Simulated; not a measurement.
# TlCl: projected density of states

TlCl (space group Pm3̄m, No. 221), with a = 3.834 Å. A PBEsol calculation by the program (a plane-wave cutoff of 420 eV and 8 × 8 × 8 k-points); the density of states was taken on 12 × 12 × 12 k-points. Zero is the top of the valence band.

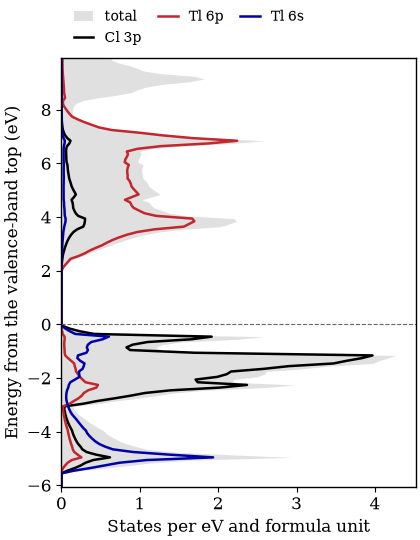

At the top of the valence band, within 1 eV of its edge, the states are mainly Cl 3p (71 %) with Tl 6s (25 %). A gap of 1.9 eV follows; the lowest empty states (up to 1.5 eV above the edge) are mostly Tl 6p (80 %). The tallest filled peak in the plot stands near −1.2 eV and is mainly Cl 3p (87 %).

PBEsol as a rule gives too small a gap. Spin–orbit coupling is left out. It splits the 6p states of Tl by over 1 eV, which narrows such gaps, often by several tenths of an eV.

The run (SCF, bands and DOS, PBEsol, TlCl, 2 atoms, k-mesh 8×8×8, cutoff 420 eV, dense mesh 12×12×12) took 4 s on 2 threads of Arm Neoverse V1, shared host.
